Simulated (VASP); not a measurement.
# Density of states of Ta

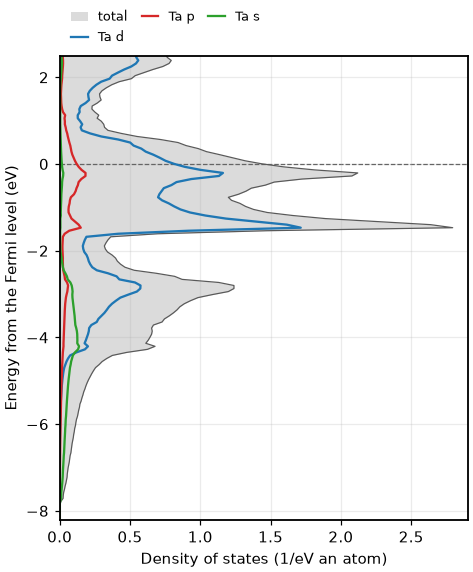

Ta, cubic, space group Im3̄m (No. 229), with a = 3.303 Å. Computed with PBEsol in VASP (14 × 14 × 14 k-points). Zero is the Fermi level.

The density of states at the Fermi level is 1.4 per eV and atom; within 0.3 eV of it the states are mostly Ta d (about 55 %). From about −7.7 eV up to zero the filled states follow one another without a break and hold 5 electrons an atom; taken together they are mainly Ta d (about 50 %). The run's other 6 electrons an atom lie deeper. Shares are parts of the total, and like the curves by orbital they count only what lies inside spheres round the atoms. Spin–orbit coupling is left out; with Ta in the crystal it would split and shift some of these bands.

The run (VASP, SCF and DOS, PBEsol, Ta, 1 atom, k-mesh 14×14×14, cutoff 400 eV) took 6.4 s on 2 MPI ranks of Intel Xeon 6975P-C (Granite Rapids), shared host.
